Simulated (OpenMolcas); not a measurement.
**Multiconfigurational calculation for Mn⁴⁺**

Mn⁴⁺, among 6 point charges of −1 e at 1.7 Å, octahedron (Oh), whose field is part of the energies. Computed at this level: state-averaged CASSCF, active space 3 electrons in the shell 3d, basis ANO-RCC-VDZP, DKH2 scalar Hamiltonian, spin-orbit coupling by RASSI with atomic mean-field integrals (OpenMolcas).

### Results in brief

```
                                 quantity                                                                 value
                                  outcome                                                             converged
      energy of the lowest spin-free term                                                   −1161.04005 hartree
    energy of the lowest spin-orbit level                                                   −1161.04062 hartree
largest spread among components of a term                                                              0.0 cm⁻¹
                                 hardware  1 thread of Arm Neoverse V1, 24 GiB of memory available, shared host
                                wall time                                                                 9.9 s
```

### Remarks

Without dynamic correlation the splittings between terms come out too large, often by 20 to 50 %. Caveats: point charges lack covalency, field too small at true ligand charges.

### The input
```
&GATEWAY
Coord
1

Mn 0.0 0.0 0.0
Basis=ANO-RCC-VDZP
Group=XYZ
NoMove
AngMom=0.0 0.0 0.0
AMFI
XField
3 Angstrom 0
1.700000 0.000000 0.000000 -1.000000
0.000000 1.700000 0.000000 -1.000000
0.000000 0.000000 1.700000 -1.000000
&SEWARD
&RASSCF
FileOrb=start.orb
Symmetry=1
Spin=4
nActEl=3 0 0
Inactive=3 6
Ras2=5 0
CIRoot=10 10 1
SDav=10
CIMx=300
Iter=120 100
PrWF=0.3
OrbListing=Nothing
MaxOrb=0
>>> COPY $Project.JobIph JOB001
&RASSCF
FileOrb=start.orb
Symmetry=1
Spin=2
nActEl=3 0 0
Inactive=3 6
Ras2=5 0
CIRoot=40 40 1
SDav=40
CIMx=300
Iter=120 100
PrWF=0.3
OrbListing=Nothing
MaxOrb=0
>>> COPY $Project.JobIph JOB002
&RASSI
NrOfJobIphs=2 10 40
1 2 3 4 5 6 7 8 9 10
1 2 3 4 5 6 7 8 9 10 11 12 13 14 15 16 17 18 19 20 21 22 23 24 25 26 27
28 29 30 31 32 33 34 35 36 37 38 39 40
IphNames
JOB001
JOB002
EJob
SpinOrbit
DIPRint=1.0
SOCoupling=1000.0
Subsets=2
Property=9
'ANGMOM' 1 'ANGMOM' 2 'ANGMOM' 3 'MLTPL  1' 1 'MLTPL  1' 2 'MLTPL  1' 3
'AMFI' 1 'AMFI' 2 'AMFI' 3
SOProperty=3
'ANGMOM' 1 'ANGMOM' 2 'ANGMOM' 3
```

The file start.orb holds starting orbitals from an earlier step. A driver script formed the levels outside the program, from RASSI's spin-orbit matrix and the active-space energies, averaged over the components of each term or state.

Command:
```bash
OMP_NUM_THREADS=1 MOLCAS_MEM=1689 MOLCAS_PROJECT=a pymolcas a.inp > a.log  # once for each step of the input, in one work folder
```

### The program's output (extracts)
```
--- SEWARD ---
Basis set label: MN.ANO-RCC...5S4P2D1F.

      Electronic valence basis set:
      ------------------
      Associated Effective Charge  25.000000 au
      Associated Actual Charge     25.000000 au
      Nuclear Model: Point charge

      Shell  nPrim  nBasis  Cartesian Spherical Contaminant
         s      21       5        X
         p      15       4        X
         d      10       2                 X
         f       6       1                 X
                  Relativistic Douglas-Kroll-Hess integrals:
                    - DKH order of Hamiltonian: 2
                    - DKH order of Properties : 0
                  Atomic mean-field integrals
--- RASSCF ---
Wave function specifications:
      -----------------------------

      Number of closed shell electrons          18
      Number of electrons in active shells       3
      Max number of holes in RAS1 space          0
      Max nr of electrons in RAS3 space          0
      Number of inactive orbitals                9
      Number of active orbitals                  5
      Number of secondary orbitals              20
      Spin quantum number                      1.5
      State symmetry                             1
Orbital specifications:
      -----------------------

      Symmetry species                           1   2
                                                ag  au
      Frozen orbitals                            0   0
      Inactive orbitals                          3   6
      Active orbitals                            5   0
      RAS1 orbitals                              0   0
      RAS2 orbitals                              5   0
      RAS3 orbitals                              0   0
      Secondary orbitals                         7  13
      Deleted orbitals                           0   0
      Number of basis functions                 15  19
      Number of CSFs                            10
      Number of root(s) required                10
      Iter CI   SX   CI       RASSCF       Energy    max ROT     max BLB   max BLB  Level Ln srch  Step   QN
          iter iter root      energy       change     param      element    value   shift minimum  type update
 Nr of preliminary CI iterations:   1
      Total energies have been shifted. Add                -1000.00 au
        1   1    5    0  -160.59387022    0.00E+00  -2.40E-01*   5  11 2 -5.91E-01*  0.00   0.00    SX    NO
        2   1    5    0  -160.98167388   -3.88E-01*  4.10E-02    4  10 2  2.09E-01*  0.00   0.00    SX    NO
        3   1    4    0  -160.99482836   -1.32E-02* -2.73E-02    6  12 2 -4.34E-02*  0.00   0.00    SX    NO
        4   1    4    0  -160.99675445   -1.93E-03*  1.18E-02    4  10 2  2.35E-02*  0.00   0.00    SX    NO
        5   1    4    0  -160.99712860   -3.74E-04*  3.72E-03    6  12 2 -1.03E-02*  0.00   0.68    QN   YES
        6   1    3    0  -160.99723209   -1.03E-04*  9.67E-05    6  12 2 -1.54E-04*  0.00   1.02    QN   YES
        7   1    2    0  -160.99723214   -5.06E-08*  8.01E-07    4  10 2  4.36E-06   0.00   1.00    QN   YES
        8   1    2    0  -160.99723214   -1.36E-11  -6.57E-08    3  12 2  2.69E-07   0.00   1.05    QN   YES
      Convergence after  8 iterations
        9   1    2    0  -160.99723214   -1.14E-12  -6.57E-08    6  12 2 -9.95E-09   0.00   1.05    QN   YES
      Natural orbitals and occupation numbers for root  1
      sym 1:   1.000000   1.000000  -0.000000   1.000000  -0.000000
      Natural orbitals and occupation numbers for root  2
      sym 1:   0.788122   0.788122   1.000000   0.211878   0.211878
      Natural orbitals and occupation numbers for root  3
      sym 1:   1.000000   0.216688   0.783312   0.783312   0.216688
::    RASSCF root number  1 Total energy:  -1161.04005241
::    RASSCF root number  2 Total energy:  -1161.02718469
::    RASSCF root number  3 Total energy:  -1161.02718469
::    RASSCF root number  4 Total energy:  -1161.02718469
::    RASSCF root number  5 Total energy:  -1161.01714175
::    RASSCF root number  6 Total energy:  -1161.01714175
::    RASSCF root number  7 Total energy:  -1161.01714175
::    RASSCF root number  8 Total energy:  -1160.93309655
::    RASSCF root number  9 Total energy:  -1160.93309655
::    RASSCF root number 10 Total energy:  -1160.93309655
--- RASSCF ---
Wave function specifications:
      -----------------------------

      Number of closed shell electrons          18
      Number of electrons in active shells       3
      Max number of holes in RAS1 space          0
      Max nr of electrons in RAS3 space          0
      Number of inactive orbitals                9
      Number of active orbitals                  5
      Number of secondary orbitals              20
      Spin quantum number                      0.5
      State symmetry                             1
Orbital specifications:
      -----------------------

      Symmetry species                           1   2
                                                ag  au
      Frozen orbitals                            0   0
      Inactive orbitals                          3   6
      Active orbitals                            5   0
      RAS1 orbitals                              0   0
      RAS2 orbitals                              5   0
      RAS3 orbitals                              0   0
      Secondary orbitals                         7  13
      Deleted orbitals                           0   0
      Number of basis functions                 15  19
      Number of CSFs                            40
      Number of root(s) required                40
      Iter CI   SX   CI       RASSCF       Energy    max ROT     max BLB   max BLB  Level Ln srch  Step   QN
          iter iter root      energy       change     param      element    value   shift minimum  type update
 Nr of preliminary CI iterations:   1
      Total energies have been shifted. Add                -1000.00 au
        1   1    3    0  -160.86389866    0.00E+00  -1.30E-02    8  15 1 -1.14E-02*  0.00   0.00    SX    NO
        2   1    4    0  -160.86456002   -6.61E-04* -3.76E-03    6  10 2 -1.18E-02*  0.00   0.00    SX    NO
        3   1    4    0  -160.86463798   -7.80E-05*  1.81E-03    6  10 2  4.57E-03*  0.00   0.00    SX    NO
        4   1    4    0  -160.86465328   -1.53E-05* -8.04E-04    6  10 2 -2.10E-03*  0.00   0.00    SX    NO
        5   1    4    0  -160.86465638   -3.10E-06*  2.49E-04    6  10 2  9.42E-04*  0.00   0.69    QN   YES
        6   1    2    0  -160.86465716   -7.83E-07* -2.34E-07    6  10 2  1.14E-06   0.00   1.00    QN   YES
        7   1    1    0  -160.86465716   -6.82E-13   7.56E-11    6   7 2  2.67E-08   0.00   1.00    QN   YES
      Convergence after  7 iterations
        8   1    1    0  -160.86465716    6.82E-13   7.56E-11    6   7 2  2.68E-08   0.00   1.00    QN   YES
      Natural orbitals and occupation numbers for root  1
      sym 1:   0.179769   0.837752   0.950066   0.856444   0.175969
      Natural orbitals and occupation numbers for root  2
      sym 1:   0.175969   0.925089   0.812776   0.906397   0.179769
      Natural orbitals and occupation numbers for root  3
      sym 1:   0.208244   0.847565   0.825692   0.763041   0.355458
::    RASSCF root number  1 Total energy:  -1160.93878686
::    RASSCF root number  2 Total energy:  -1160.93878686
::    RASSCF root number  3 Total energy:  -1160.93691200
::    RASSCF root number  4 Total energy:  -1160.93691200
::    RASSCF root number  5 Total energy:  -1160.93691200
::    RASSCF root number  6 Total energy:  -1160.93475724
::    RASSCF root number  7 Total energy:  -1160.92997579
::    RASSCF root number  8 Total energy:  -1160.92997579
::    RASSCF root number  9 Total energy:  -1160.92997579
::    RASSCF root number 10 Total energy:  -1160.90875530
::    RASSCF root number 11 Total energy:  -1160.90875530
::    RASSCF root number 12 Total energy:  -1160.90875530
::    RASSCF root number 13 Total energy:  -1160.90673933
::    RASSCF root number 14 Total energy:  -1160.90673933
::    RASSCF root number 15 Total energy:  -1160.90673933
::    RASSCF root number 16 Total energy:  -1160.90049948
::    RASSCF root number 17 Total energy:  -1160.90049948
::    RASSCF root number 18 Total energy:  -1160.89744613
::    RASSCF root number 19 Total energy:  -1160.89744613
::    RASSCF root number 20 Total energy:  -1160.89744613
::    RASSCF root number 21 Total energy:  -1160.89546035
::    RASSCF root number 22 Total energy:  -1160.89546035
::    RASSCF root number 23 Total energy:  -1160.89546035
::    RASSCF root number 24 Total energy:  -1160.88734668
::    RASSCF root number 25 Total energy:  -1160.88734668
::    RASSCF root number 26 Total energy:  -1160.88734668
::    RASSCF root number 27 Total energy:  -1160.88144236
::    RASSCF root number 28 Total energy:  -1160.88144236
::    RASSCF root number 29 Total energy:  -1160.81425250
::    RASSCF root number 30 Total energy:  -1160.81231729
--- RASSI ---
SPIN-FREE ENERGIES:
  (Shifted by EMIN (a.u.) =      -1161.0400524130)

 SF State       Relative EMIN(au)   Rel lowest level(eV)    D:o, cm**(-1)      L_eff

     1             0.0000000000        0.0000000000              0.0000         3.0
     2             0.0128677261        0.3501486652           2824.1394         3.0
     3             0.0128677261        0.3501486652           2824.1394         3.0
     4             0.0128677261        0.3501486652           2824.1394         3.0
     5             0.0229106656        0.6234309701           5028.3099         3.0
     6             0.0229106656        0.6234309701           5028.3099         3.0
     7             0.0229106656        0.6234309701           5028.3099         3.0
    11             0.1012655483        2.7555759485          22225.2189         4.0
    12             0.1012655483        2.7555759485          22225.2189         4.0
    13             0.1031404096        2.8065935224          22636.7034         4.1
    14             0.1031404096        2.8065935224          22636.7034         4.1
    15             0.1031404096        2.8065935224          22636.7034         4.1
    16             0.1052951687        2.8652275049          23109.6183         4.0
     8             0.1069558628        2.9104172951          23474.0986         1.0
     9             0.1069558628        2.9104172951          23474.0986         1.0
    10             0.1069558628        2.9104172951          23474.0986         1.0
    17             0.1100766262        2.9953375931          24159.0270         4.0
    18             0.1100766262        2.9953375931          24159.0270         4.0
    19             0.1100766262        2.9953375931          24159.0270         4.0
    20             0.1312971110        3.5727763995          28816.3850         3.8
    21             0.1312971110        3.5727763995          28816.3850         3.8
    22             0.1312971110        3.5727763995          28816.3850         3.8
    23             0.1333130863        3.6276338834          29258.8405         4.6
    24             0.1333130863        3.6276338834          29258.8405         4.6
    25             0.1333130863        3.6276338834          29258.8405         4.6
    26             0.1395529366        3.7974288585          30628.3293         4.3
    27             0.1395529366        3.7974288585          30628.3293         4.3
    28             0.1426062808        3.8805145870          31298.4609         4.0
    29             0.1426062808        3.8805145870          31298.4609         4.0
    30             0.1426062808        3.8805145870          31298.4609         4.0
    31             0.1445920678        3.9345506041          31734.2908         4.3
    32             0.1445920678        3.9345506041          31734.2908         4.3
    33             0.1445920678        3.9345506041          31734.2908         4.3
    34             0.1527057365        4.1553347783          33515.0352         2.8
    35             0.1527057365        4.1553347783          33515.0352         2.8
    36             0.1527057365        4.1553347783          33515.0352         2.8
    37             0.1586100483        4.3159992870          34810.8819         3.1
    38             0.1586100483        4.3159992870          34810.8819         3.1
    39             0.2257999174        6.1443287678          49557.3536         3.0
    40             0.2277351191        6.1969882887          49982.0813         3.0
Eigenvalues of complex Hamiltonian:
   -----------------------------------
  (Shifted by EMIN (a.u.) =      -1161.0400524130)

 SO State       Relative EMIN(au)   Rel lowest level(eV)    D:o, cm**(-1)     J-value

     1            -0.0005690294        0.0000000000              0.0000         2.4
     2            -0.0005690294        0.0000000000              0.0000         2.5
     3            -0.0005690294        0.0000000000              0.0000         2.5
     4            -0.0005690294        0.0000000000              0.0000         2.5
     5             0.0118926951        0.3391007993           2735.0324         2.4
     6             0.0118926951        0.3391007993           2735.0324         2.4
     7             0.0123012617        0.3502184629           2824.7024         2.5
     8             0.0123012617        0.3502184629           2824.7024         2.5
     9             0.0123012617        0.3502184629           2824.7024         2.4
    10             0.0123012617        0.3502184629           2824.7024         2.4
    11             0.0128136341        0.3641608248           2937.1551         2.6
    12             0.0128136341        0.3641608248           2937.1551         2.9
    13             0.0128136341        0.3641608248           2937.1551         2.6
    14             0.0128136341        0.3641608248           2937.1551         2.9
    15             0.0132134719        0.3750409672           3024.9094         2.9
    16             0.0132134719        0.3750409672           3024.9094         2.9
    17             0.0215271402        0.6012674057           4849.5487         2.4
    18             0.0215271402        0.6012674057           4849.5487         2.4
    19             0.0221141931        0.6172419284           4978.3919         2.9
    20             0.0221141931        0.6172419284           4978.3919         2.9
    21             0.0221141931        0.6172419284           4978.3919         2.6
    22             0.0221141931        0.6172419284           4978.3919         2.6
    23             0.0241535336        0.6727352111           5425.9754         2.7
    24             0.0241535336        0.6727352111           5425.9754         2.7
    25             0.0241535336        0.6727352111           5425.9754         3.7
    26             0.0241535336        0.6727352111           5425.9754         3.7
    27             0.0253250678        0.7046142799           5683.0974         3.5
    28             0.0253250678        0.7046142799           5683.0974         3.5
    29             0.1004841721        2.7497976990          22178.6142         3.0
    30             0.1004841721        2.7497976990          22178.6142         3.0
    31             0.1004841721        2.7497976990          22178.6142         3.0
    32             0.1004841721        2.7497976990          22178.6142         3.0
    33             0.1024576975        2.8035000595          22611.7529         2.8
    34             0.1024576975        2.8035000595          22611.7529         2.8
    35             0.1033302371        2.8272430722          22803.2532         3.5
    36             0.1033302371        2.8272430722          22803.2532         3.5
    37             0.1033302371        2.8272430722          22803.2532         3.5
    38             0.1033302371        2.8272430722          22803.2532         3.5
    39             0.1051949887        2.8779855483          23212.5189         0.5
    40             0.1051949887        2.8779855483          23212.5189         0.5
    41             0.1059287395        2.8979519230          23373.5586         1.4
Weights of the five most important spin-orbit-free states for each spin-orbit state.

 SO State  Total energy (au)           Spin-free states, spin, and weights
 -------------------------------------------------------------------------------------------------------
    1        -0.000569       1 1.5  0.9617    4 1.5  0.0159    2 1.5  0.0116    3 1.5  0.0099   18 0.5  0.0001
    2        -0.000569       1 1.5  0.9617    3 1.5  0.0147    2 1.5  0.0137    4 1.5  0.0089   17 0.5  0.0001
    3        -0.000569       1 1.5  0.9617    2 1.5  0.0140    4 1.5  0.0120    3 1.5  0.0113   17 0.5  0.0001
    4        -0.000569       1 1.5  0.9617    3 1.5  0.0140    4 1.5  0.0130    2 1.5  0.0104   19 0.5  0.0001
    5         0.011893       2 1.5  0.3288    4 1.5  0.3288    3 1.5  0.3288    7 1.5  0.0044    5 1.5  0.0044
    6         0.011893       3 1.5  0.3288    4 1.5  0.3288    2 1.5  0.3288    5 1.5  0.0044    7 1.5  0.0044
    7         0.012301       4 1.5  0.4723    3 1.5  0.2315    2 1.5  0.1974    6 1.5  0.0385    7 1.5  0.0381
    8         0.012301       4 1.5  0.4720    3 1.5  0.2316    2 1.5  0.1976    6 1.5  0.0390    7 1.5  0.0376
    9         0.012301       2 1.5  0.4033    3 1.5  0.3691    4 1.5  0.1289    5 1.5  0.0506    1 1.5  0.0196
   10         0.012301       2 1.5  0.4033    3 1.5  0.3695    4 1.5  0.1284    5 1.5  0.0506    1 1.5  0.0196
   11         0.012814       4 1.5  0.4967    2 1.5  0.2289    3 1.5  0.2288    1 1.5  0.0177    7 1.5  0.0121
   12         0.012814       3 1.5  0.4075    2 1.5  0.4074    4 1.5  0.1396    1 1.5  0.0177    5 1.5  0.0145
```

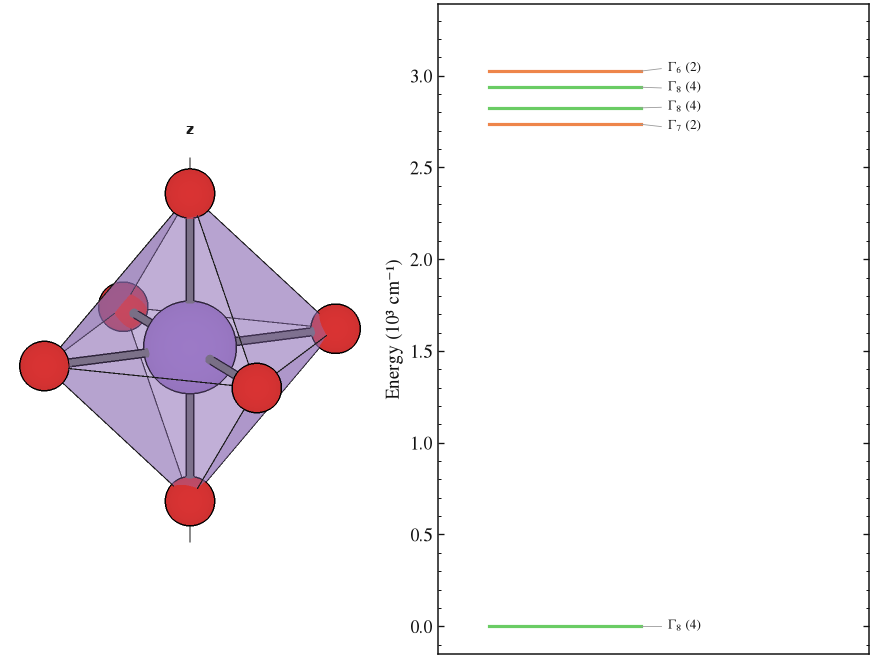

Figure 1. Mn⁴⁺ (3d³) among 6 point charges of −1 e at 1.7 Å, arranged as: octahedron (Oh), with its levels. Labels give the representation in O, Td, D4 or D3 as the site allows (double group for half-integer spin) where it could be assigned and, in brackets, the degeneracy; spin-free states, where drawn, share the zero of the spin-orbit levels. The ground level is Γ₈, 4-fold degenerate, 100 % from states of spin multiplicity 4. The next level lies at 2,740 cm⁻¹ (Γ₇).
